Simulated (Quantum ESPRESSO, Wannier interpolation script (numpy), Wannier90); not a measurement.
# MnRh: anomalous Hall and Nernst conductivities from Wannier functions, part 4 of 4

Wanted: a Wannier model of MnRh with spin–orbit coupling, checked against the run, and its Hall response.

Quantum ESPRESSO and Wannier90; PBE, plane waves, spinors with spin–orbit coupling; Wannier interpolation.

So far. Step 9 (Sums over the zone): On the meshes from coarse to fine the spin Hall component z:xy at 300 K reads 507, 499 and 501 (hbar/e) S/cm. The last step changes it by under 1 %, so at the Fermi energy the sum has settled for this model.

## Step 10: Spin Hall conductivity by postw90

Level of this step: PBE plane-wave DFT on spinors with spin-orbit coupling, PseudoDojo norm-conserving fully relativistic potentials; Wannier interpolation, rigid bands, intrinsic parts; majority spin along the axis (Wannier90).

postw90 gives one component by its own formula, as a check of size and sign.

w.win reads:

```
(the same file with)
berry = true
berry_task = shc
shc_method = qiao
berry_kmesh = 20 20 16
shc_alpha = 1
shc_beta = 2
shc_gamma = 3
kubo_adpt_smr = false
kubo_smr_fixed_en_width = 0.05
fermi_energy_min = 18.1381
fermi_energy_max = 20.1381
fermi_energy_step = 0.1
```

The run is started by

```sh
> OMP_NUM_THREADS=1 mpirun -n 4 postw90.x w > shc.out
```

The program printed:

```text
[excerpt: banners, tables of k-points and intermediate centres left out]
                                    SYSTEM
                                    ------
                              Lattice Vectors (Ang)
                    a_1     2.778930   0.000000   0.000000
                    a_2     0.000000   2.778930   0.000000
                    a_3     0.000000   0.000000   3.560000
                   Unit Cell Volume:      27.49192  (Ang^3)
                        Reciprocal-Space Vectors (Ang^-1)
                    b_1     2.261009   0.000000   0.000000
                    b_2     0.000000   2.261009   0.000000
                    b_3     0.000000   0.000000   1.764940
 *----------------------------------------------------------------------------*
 |   Site       Fractional Coordinate          Cartesian Coordinate (Ang)     |
 +----------------------------------------------------------------------------+
 | mn   1   0.00000   0.00000   0.00000   |    0.00000   0.00000   0.00000    |
 | rh   1   0.50000   0.50000   0.50000   |    1.38946   1.38946   1.78000    |
 *----------------------------------------------------------------------------*
 *-------------------------------- POSTW90 -----------------------------------*
 |  Number of Wannier Functions               :                36             |
 |  Number of electrons per state             :                 1             |
 |  Scissor shift applied to conduction bands :             0.000             |
 |  Number of valence bands                   :       not defined             |
 |  Fermi energy     :      21 steps from   18.138 to   20.138 eV             |
 |  Output verbosity (1=low, 5=high)          :                 1             |
 |  Timing Level (1=low, 5=high)              :                 1             |
[... cut ...]
 +----------------------------------------------------------------------------+
 | Completeness relation is fully satisfied [Eq. (B1), PRB 56, 12847 (1997)]  |
 +----------------------------------------------------------------------------+
 |                  b_k Vectors (Ang^-1) and Weights (Ang^2)                  |
 |                  ----------------------------------------                  |
 |            No.         b_k(x)      b_k(y)      b_k(z)        w_b           |
 |            ---        --------------------------------     --------        |
 +----------------------------------------------------------------------------+
 |                           b_k Directions (Ang^-1)                          |
 |                           -----------------------                          |
 |            No.           x           y           z                         |
 |            ---        --------------------------------                     |
 +----------------------------------------------------------------------------+
 Reading restart information from file w.chk :
 written on   at 21:48:44 ... done
 Reading overlaps from w.mmn in get_AA_R
 Reading spin matrices from w.spn in get_SS_R : Created
 Reading spin matrices from w.spn in get_SHC_R : Created
 Reading overlaps from w.mmn in get_SHC_R
 Properties calculated in module  b e r r y
   * Spin Hall Conductivity
     Qiao's SHC (Phys.Rev.B 98.214402)
     Fermi energy scan
 Calculation started
 Interpolation grid: 20 20 16
 Using fixed smearing
       fixed smearing width    0.050 eV
 Output data files related to Spin Hall conductivity:
   * w-shc-fermiscan.dat
 All done: postw90 exiting
```

T = 0 K, mesh [20, 20, 16]. Spin Hall conductivity, z:xy against shift of the Fermi energy, zero at the Fermi energy typed for the model:

```
shift of the Fermi energy (eV)  spin Hall conductivity, z:xy ((hbar/e) S/cm)
                        -1.000                                          -188
                        -0.900                                          -384
                        -0.800                                          -201
                        -0.700                                          90.7
                        -0.600                                           473
                        -0.500                                           707
                        -0.400                                           542
                        -0.300                                           415
                        -0.200                                           160
                        -0.100                                           707
                         0.000                                          1024
                         0.100                                           333
                         0.200                                           438
                         0.300                                           350
                         0.400                                           312
                         0.500                                           243
                         0.600                                           219
                         0.700                                           148
                         0.800                                          70.2
                         0.900                                          98.7
                         1.000                                           108
```

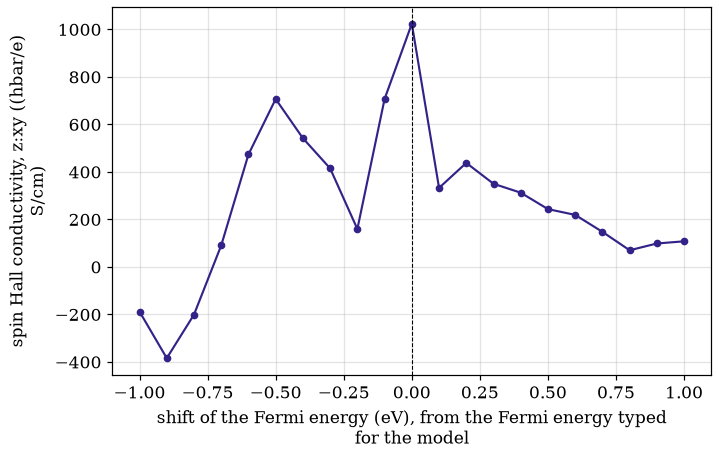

Spin Hall conductivity, z:xy, plotted against shift of the Fermi energy.

The scan is centred on the Fermi energy typed for the model. At zero temperature and on this coarse mesh it is a rough check: at zero shift it gives 1024, and the dense sum at 300 K gave 501 for this component. The two also damp close pairs of states differently (0.05 and 0.02 eV), which matters where spin–orbit splittings are that small.

## Step 11: By hand

The volume an atom is 13.75 Å³, and its cube root, d = 2.40 Å, serves as a length scale. One conductance quantum over that length gives (e²/h)/d = 3.874×10⁻⁵ S / 2.40×10⁻⁸ cm = 1614 S/cm. The computed -1084 S/cm is -0.67 of that. For a sample with a resistivity of 50 μΩ cm (σ = 2×10⁴ S/cm, a value assumed for the example) the Hall angle would be -1084/20000 = -5.4 %.

## Step 12: Outcome

| Quantity | Value |
| --- | --- |
| state | ferromagnetic |
| anomalous Hall conductivity at 300 K (yz, zx, xy) | 0, 0, -1084 S/cm |
| anomalous Nernst conductivity at 300 K | 0, 0, -0.14 A/(m K), in doubt |
| spin Hall conductivity z:xy (spin:current,field) at 300 K | 501 (hbar/e) S/cm |
| Wannier functions | 36, miss along the path 23 meV r.m.s. near the Fermi energy |

At 300 K the intrinsic Hall conductivity along the spin axis is -1084 S/cm. The spin Hall conductivity z:xy is 501 (hbar/e) S/cm, a sizeable value. Within ±1.0 eV this spin Hall component is largest in size, about 536, with the Fermi energy shifted by 0.10 eV, and it changes sign in that range; away from zero shift the mesh wasn't checked. In doubt: the Nernst value (not converged in the mesh; not checked against a second model). A shift of the Fermi energy by ±0.1 eV moves the largest component between -1084 and -744 S/cm. The curvature is concentrated in small spots (up to 4416 Å² on the map), which is why the sums need dense meshes. The search found 9 touching points with a Chern number within 0.2 eV of the Fermi energy; their charges sum to +3, so the list is not whole. In the results only the spin Hall component with the spin along the moments is given; where spin–orbit splittings are small, it also hangs on the damping of close pairs (0.02 eV here). Only the intrinsic part is computed; wherever there are carriers, scattering adds side-jump and skew parts of either sign. The typed magnetic state was kept; it was not shown to be the lowest, and a real sample may order otherwise.

[Logs and program files are shortened in this print: banners, set-up blocks, solver, clock and traceback lines can be left out without a mark of their own.]

[Logs are printed without paths, hosts, clocks, repeated set-up lines and the standing remarks that a program may print on its own settings, such as how far it seeks lower states.]

[Hosts, paths, dates, database ids (printed as entryN), source tags and the programs' standing remarks are cut or masked in the printed files.]

[Where a cell is said to come from a database of computed structures, the database is the Materials Project.]

[Lattice constants of own cells that a recipe calls measured were typed without a cited source.]

[This study's Quantum ESPRESSO runs used version 7.5.]
